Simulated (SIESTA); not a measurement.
# Energy of Na2NbBiO6 along an even scaling of the cell

System: Na2NbBiO6 (Fm-3m, 10 atoms in the cell).
Method: Kohn-Sham DFT of a periodic cell, LDA, PseudoDojo 0.4 standard, converted to PSML, no spin polarisation (SIESTA 5.4.2).

The 7 runs differ only in the geometry, by an even scaling of the cell at fixed fractional positions. The structure derives from a Materials Project entry.

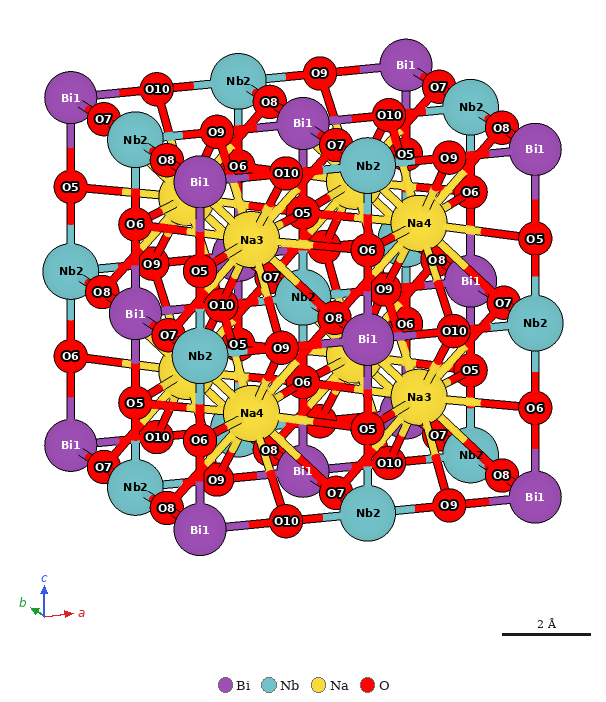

Figure 1. The structure of run 4 (ball-and-stick view of the cell 4 times as large as that of the calculation, set on its symmetry axes, seen slightly off an axis; atoms are numbered from 1 in the order of the input). An atom can appear more than once, as a periodic image.

### Input of run 4
```
SystemName                      Na2NbBiO6
SystemLabel                     Na2NbBiO6
NumberOfSpecies                 4
NumberOfAtoms                   10
%block ChemicalSpeciesLabel
  1  83 Bi
  2  41 Nb
  3  11 Na
  4   8 O
%endblock ChemicalSpeciesLabel

LatticeConstant                 1.0 Ang
%block LatticeVectors
     0.0000000000     4.0970992600     4.0970992600
     4.0970992600     0.0000000000     4.0970992600
     4.0970992600     4.0970992600     0.0000000000
%endblock LatticeVectors
AtomicCoordinatesFormat         Fractional
%block AtomicCoordinatesAndAtomicSpecies
     0.0000000000     0.0000000000     0.0000000000  1  Bi
     0.5000000000     0.5000000000     0.5000000000  2  Nb
     0.7500000000     0.7500000000     0.7500000000  3  Na
     0.2500000000     0.2500000000     0.2500000000  3  Na
     0.7434848300     0.7434848300     0.2565151700  4  O
     0.2565151700     0.2565151700     0.7434848300  4  O
     0.7434848300     0.2565151700     0.7434848300  4  O
     0.2565151700     0.7434848300     0.2565151700  4  O
     0.2565151700     0.7434848300     0.7434848300  4  O
     0.7434848300     0.2565151700     0.2565151700  4  O
%endblock AtomicCoordinatesAndAtomicSpecies

%block kgrid.MonkhorstPack
    4   0   0  0.0
    0   4   0  0.0
    0   0   4  0.0
%endblock kgrid.MonkhorstPack
XC.Functional                   LDA
XC.Authors                      PW92
PAO.BasisSize                   DZP
PAO.EnergyShift                 0.003 Ry
Mesh.Cutoff                     800 Ry
OccupationFunction              FD
ElectronicTemperature           0.05 eV
MaxSCFIterations                120
SCF.MustConverge                false
SCF.Mixer.Method                Pulay
SCF.Mixer.Weight                0.25
SCF.Mixer.History               8
SCF.DM.Tolerance                5.0e-05
SCF.H.Tolerance                 1.0e-03 eV
WriteForces                     true
Charge.Mulliken                 end
%block PAO.Basis
  Bi 4
  n=6 0 2
    5.772 0.000
  n=6 1 2
    8.049 0.000
  n=5 2 2
    3.889 0.000
  n=6 2 1
    8.049
  Nb 5
  n=4 0 2
    3.366 0.000
  n=5 0 2
    9.041 0.000
  n=4 1 2
    3.905 0.000
  n=5 1 1
    9.041
  n=4 2 2
    7.312 0.000
  Na 4
  n=2 0 2
    2.937 0.000
  n=3 0 2
    9.500 0.000
  n=2 1 2
    3.448 0.000
  n=3 1 1
    9.500
%endblock PAO.Basis
```

Command:
```bash
siesta < Na2NbBiO6.fdf > Na2NbBiO6.out 2>&1
```

Run 3 differs from it as follows:
```diff
-     0.0000000000     4.0970992600     4.0970992600
-     4.0970992600     0.0000000000     4.0970992600
-     4.0970992600     4.0970992600     0.0000000000
+     0.0000000000     4.0696011210     4.0696011210
+     4.0696011210     0.0000000000     4.0696011210
+     4.0696011210     4.0696011210     0.0000000000
```

### Results, with one run withheld

```tsv
run	volume per atom (Å³)	free energy per atom, from the lowest run given (meV)	pressure (GPa)	gap on the mesh (eV)
1	12.930	2.40	3.14	0.65
2	13.205	0.00	−0.29	0.46
3	13.480	?	?	?
4	13.755	11.18	−5.82	0.15
5	14.030	23.07	−7.97	0.00
6	14.305	38.46	−9.94	0.00
7	14.580	57.23	−11.88	0.00
```

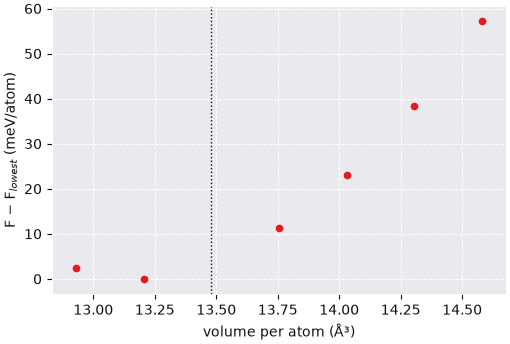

Figure 2. Free energy per atom of the runs given; the dotted line marks run 3.

Estimate the energy of run 3 from the others.

A cubic polynomial in V^(−2/3) (the Birch–Murnaghan form), fitted to the 6 runs given, misses them by at most 0.11 meV per atom. With x = V^(−2/3) − 0.17398 Å⁻², it reads F = 12.016 − 4484.9 x + 4.0951e+05 x² + 2.0418e+06 x³ (meV per atom). At run 3 it gives 3.22 meV per atom, and the run itself gives 3.24. The slope of the fit gives a pressure −dF/dV of −3.27 GPa there, and the run prints −3.34 GPa. The two needn't agree exactly: the fit is approximate, and the printed stress is taken on a finite basis. The fit has its minimum at 13.177 Å³ per atom, where V d²F/dV² gives 153 GPa. Cell shape and fractional positions are held, so this is the stiffness under even scaling; the relaxed bulk modulus wasn't computed. The gap on the mesh lies between 0.00 eV (run 5) and 0.65 eV (run 1); run 3 has 0.29 eV. These are gaps of this functional on this mesh, which can miss the band edges; they aren't the measured gap.

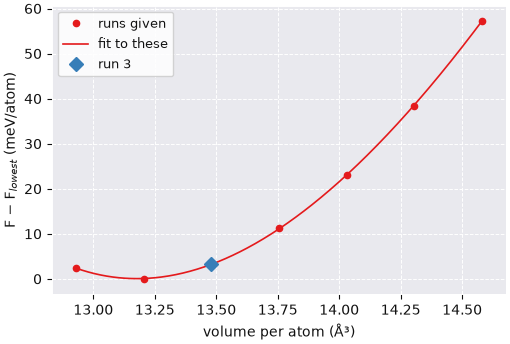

Figure 3. The fit and the withheld run.

### Some lines of the output (run 3)
```
[...]
outcell: Cell volume (Ang**3)        :    134.7986
stepf: Fermi-Dirac step function
siesta: Etot    =     -9080.625287
siesta: FreeEng =     -9080.625287
        iscf     Eharris(eV)        E_KS(eV)     FreeEng(eV)     dDmax    Ef(eV) dHmax(eV)
siesta: E_KS(eV) =            -9103.9804
siesta: E_KS - E_eggbox =     -9103.9804
siesta: Etot    =     -9103.980434
siesta: FreeEng =     -9103.984141
siesta:         Fermi =      -7.163992
siesta: Cell volume =        134.798646 Ang**3
    Orbital volume contribution        =           7.990587 eV
```

Notes: Points of doubt noted for this run: mulliken charges of long orbitals. Spin–orbit coupling is left out, which matters for Bi. With a small basis of atomic orbitals these values can differ much from converged plane-wave results.

Cost: 7 timed runs behind this (LDA single point; inputs of 10 atoms) took 87 s to 1.8 min of wall time each (median 95 s), on one thread of AMD EPYC 9R45 (Zen 5). The hosts were shared, so the times are rough.
